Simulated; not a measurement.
# Where the states of BaS lie

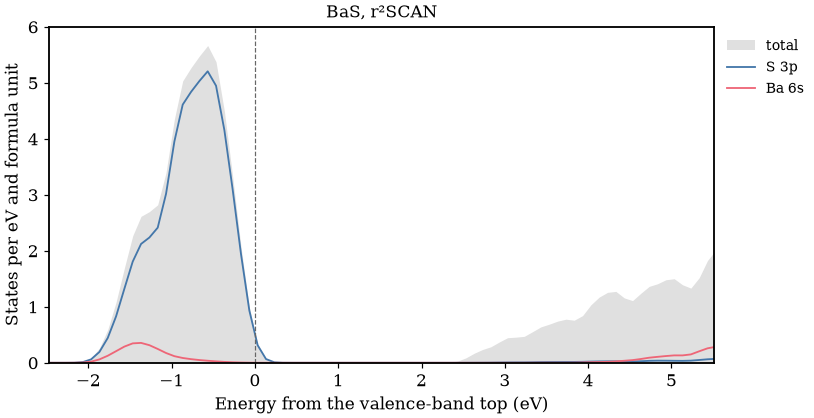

BaS (space group Fm3̄m, No. 225), a = 6.388 Å. Calculated with the r²SCAN functional and spin–orbit coupling (a plane-wave cutoff of 500 eV and 8 × 8 × 8 k-points); the density of states was taken on 14 × 14 × 14 k-points. The curves are smoothed (Gaussian, σ = 0.1 eV). Zero is the top of the valence band. Much of the empty weight without a curve is what the projection leaves unassigned; part of that should be Ba 5d, which it lacks.

The uppermost 1 eV of the filled states is nearly all S 3p (92 %). The gap is 2.5 eV wide. The highest peak of filled states in the plot, at about −0.6 eV, is nearly all S 3p (92 %).

r²SCAN as a rule gives too small a gap.

Cost of the run (SCF, bands and DOS, r2SCAN, spin-orbit, BaS, 2 atoms, k-mesh 8×8×8, cutoff 500 eV, dense mesh 14×14×14): 91 s of wall time on 2 threads of Intel Xeon Platinum 8488C (Sapphire Rapids), shared host.
